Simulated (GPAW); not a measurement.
Consider BaS3 (P-42_1m).

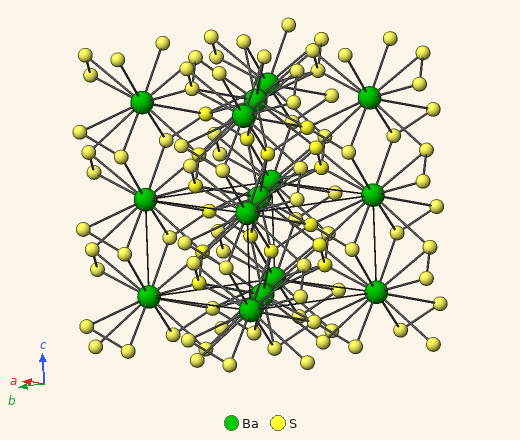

The structure (barium green, sulfur yellow). 1×1×2 cells are drawn. Some periodic images of atoms are drawn too.

```xyz
8
Lattice="6.9520 0.0000 0.0000 0.0000 6.9520 0.0000 0.0000 0.0000 4.2160" Properties=species:S:1:pos:R:3 pbc="T T T"
Ba    0.0000    0.0000    0.0000
Ba    3.4760    3.4760    0.0000
S     1.2366    4.7126    2.2126
S     2.2394    1.2366    2.0034
S     0.0000    3.4760    3.3243
S     3.4760    0.0000    0.8917
S     5.7153    2.2394    2.2126
S     4.7126    5.7153    2.0034
```

Absorber: atom 5, with 2 S at 2.07 Å (bent, 115°, site symmetry 2mm). Method: GPAW, LDA, full core hole (charged cell), 16-atom cell with 8.1 Å between holes, 4×4×4 k points, dipole transitions, Gaussian full width 0.9 eV up to 4 eV, rising linearly to 3.5 eV at 25 eV.

**Question.** Where do the maxima of the S K edge fall?

Main maxima up to 24 eV above the zero (height): 0.8 eV (4.63), 4.2 eV (1.07), 9.4 eV (1.03) and 15.7 eV (0.92). A K edge sees empty p states on the absorber. The total-energy difference plus the lowest empty eigenvalue puts the zero at 2475.08 eV. One term is added: -16.82 eV, since the hole is spin-paired here and a spin-polarised one costs that much less in the free atom (computed apart). The photon energy is then 2458.26 eV. The functional and the charged cell's background leave an error in such absolute values: in the free atom LDA prices this hole 9.1 eV below PBE (computed apart), and PBE is itself good to a few eV.

The S K spectrum (energy from the lowest empty level; intensity scaled to a mean of 1 over the first 20 eV; polarised curves are means over the symmetry-equivalent atoms):

| E (eV) | isotropic | ε ⊥ c | ε ∥ c |
| --- | --- | --- | --- |
| -2.0 | 0.00 | 0.00 | 0.00 |
| -0.5 | 0.46 | 0.04 | 1.31 |
| 1.0 | 4.43 | 5.85 | 1.60 |
| 2.5 | 0.60 | 0.70 | 0.39 |
| 4.0 | 1.01 | 1.14 | 0.74 |
| 5.5 | 0.53 | 0.56 | 0.48 |
| 7.0 | 0.55 | 0.50 | 0.66 |
| 8.5 | 0.88 | 0.77 | 1.08 |
| 10.0 | 0.94 | 0.88 | 1.06 |
| 11.5 | 0.73 | 0.77 | 0.67 |
| 13.0 | 0.79 | 0.88 | 0.61 |
| 14.5 | 0.87 | 0.91 | 0.78 |
| 16.0 | 0.91 | 0.90 | 0.93 |
| 17.5 | 0.82 | 0.79 | 0.88 |
| 19.0 | 0.79 | 0.77 | 0.84 |
| 20.5 | 0.81 | 0.82 | 0.79 |
| 22.0 | 0.86 | 0.88 | 0.83 |
| 23.5 | 0.83 | 0.83 | 0.83 |
| 25.0 | 0.74 | 0.73 | 0.75 |
| 26.5 | 0.73 | 0.72 | 0.74 |
| 28.0 | 0.78 | 0.78 | 0.79 |
| 29.5 | 0.79 | 0.80 | 0.78 |

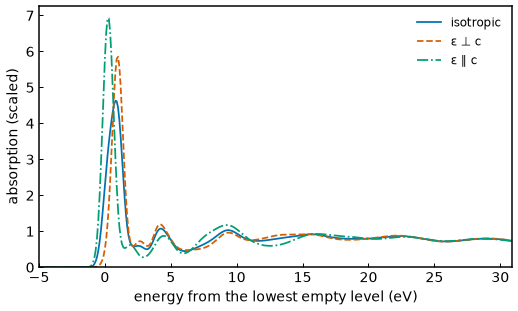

The S K edge.

The crystal has 2 inequivalent S sites and not all are shown here, while a measurement adds them all. The mesh is coarse (0.25 Å⁻¹ between points), so small maxima may be mesh ripples. The structure is a computed Materials Project entry and may be a hypothetical form.

What the underlying runs cost (GPAW, LDA, BaS3, cutoff 430 eV), all on 4 MPI ranks of Arm Neoverse V2, shared host:

| run | atoms | k-mesh | spectrum's k-mesh | empty bands | core hole | wall time |
| --- | --- | --- | --- | --- | --- | --- |
| SCF | 8 | 4×4×6 | – | – | – | 38 s |
| core-level spectrum | 16 | 3×3×3 | 4×4×4 | 244 | FCH | 15 min |

[Banner, clock and machine lines of the logs are left out without a mark of their own.]

[Logs are printed without paths, hosts, clocks, repeated set-up lines and the standing remarks that a program may print on its own settings, such as how far it seeks lower states.]

[Hosts, paths, dates, database ids (printed as entryN), source tags and the programs' standing remarks are cut or masked in the printed files.]

[Lists of maxima count a maximum above −3 eV only where it reaches 4 % of the highest in the window and stands out from its surroundings by 2 % of it (1.5 % where it reaches 55 %); shoulders and weaker maxima are passed over, and of the rest the first, up to two pre-edge ones and the few strongest are named.]
